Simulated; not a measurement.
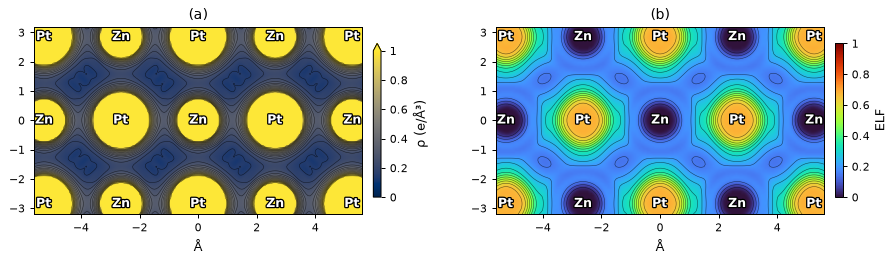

*ZnPt$_{3}$. (a) valence charge density (pseudo); (b) electron localisation function on the (001) plane of the conventional cell.*

Space group Cmmm; changed on purpose from its base cell (engineering shear strain xy -0.0800, normal strain along z +0.0175); computed pressure about −2 GPa in this cell.

These are results of DFT PBEsol, scalar-relativistic, plane waves, PAW, not measurements.

The density is the valence pseudo-density of a PAW calculation; it isn't the true density close to the nuclei.

### Describe what can be read from this map.

The plane passes through Zn and Pt nuclei.
Zn–Pt (2.63 Å): ρ is about 0.36 e/Å³ halfway; the ELF is about 0.30 at the midpoint; no localised pair shows between them.
Zn–Pt (2.85 Å): ρ is about 0.25 e/Å³ halfway; the ELF is about 0.25 at the midpoint: no shared electron pair shows on this line.
Between the atoms the lowest density in this plane is 0.12 e/Å³.
The features right at Pt lie inside the PAW spheres, where the map follows smoothed inner orbitals and isn't to be read closely.

### Does the calculation give a band gap?

It is gapless in this calculation (a metal or semimetal).

Time and hardware: the PBEsol single point behind this (4 atoms in its input) took 15 s on 2 threads of Arm Neoverse V2, with a peak memory of 0.63 GiB. Command: `dft run input.yaml --threads 2 --pin off --max-ram 4096MiB --backend cpu --events-out ev --progress --plain --runs-dir out`. The host was shared with other jobs. The program was a development build.
